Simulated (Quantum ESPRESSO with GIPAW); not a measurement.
# BN: how strain moves the NMR lines

Qingsongite (BN) in the cubic space group F4̄3m. The magnetic shielding tensors come from a GIPAW calculation (PBEsol, Quantum ESPRESSO), with the atoms kept at their places relative to the cell. The cell was strained equally along all axes, from −2.0 to 2.0 %. Lines are parabolas through the points.

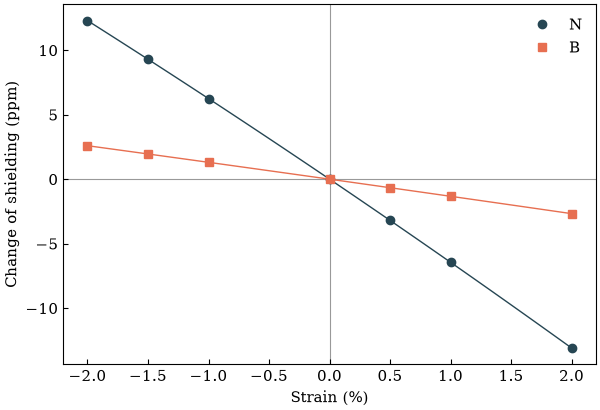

| strain (%) | mean bond at N (Å) | N (ppm) | B (ppm) |
| --- | --- | --- | --- |
| −2.0 | 1.534 | 205.4 | 85.7 |
| −1.5 | 1.542 | 202.4 | 85.1 |
| −1.0 | 1.550 | 199.3 | 84.4 |
| 0.0 | 1.565 | 193.1 | 83.1 |
| 0.5 | 1.573 | 189.9 | 82.5 |
| 1.0 | 1.581 | 186.6 | 81.8 |
| 2.0 | 1.597 | 180.0 | 80.4 |

N moves more, by −6.3 ppm for 1 % of strain near zero. Its mean bond grows from 1.534 to 1.597 Å over the series, so a bond longer by 0.01 Å goes with −4.05 ppm of shielding. Less shielding means a higher shift, so its line moves to the left in the spectrum as the crystal is stretched. Zero strain is the given cell, which needn't be this functional's own rest cell.

Wall times in the study that this comes from, which may hold more runs than are used here (PBEsol, BN, 2 atoms, k-mesh 9×9×9, cutoff 55 Ry), all on 4 MPI ranks of Arm Neoverse V1, shared host:

| program | run | runs | wall time |
| --- | --- | --- | --- |
| Quantum ESPRESSO's pw.x | SCF | 7 | 2.1 to 2.5 s each |
| Quantum ESPRESSO's gipaw.x | NMR shieldings | 7 | 10 to 11 s each |

Each time is that of one step. Some steps read the files of earlier runs, which need not all be listed here.

[This study's Quantum ESPRESSO runs used a patched development version (8.0dev).]
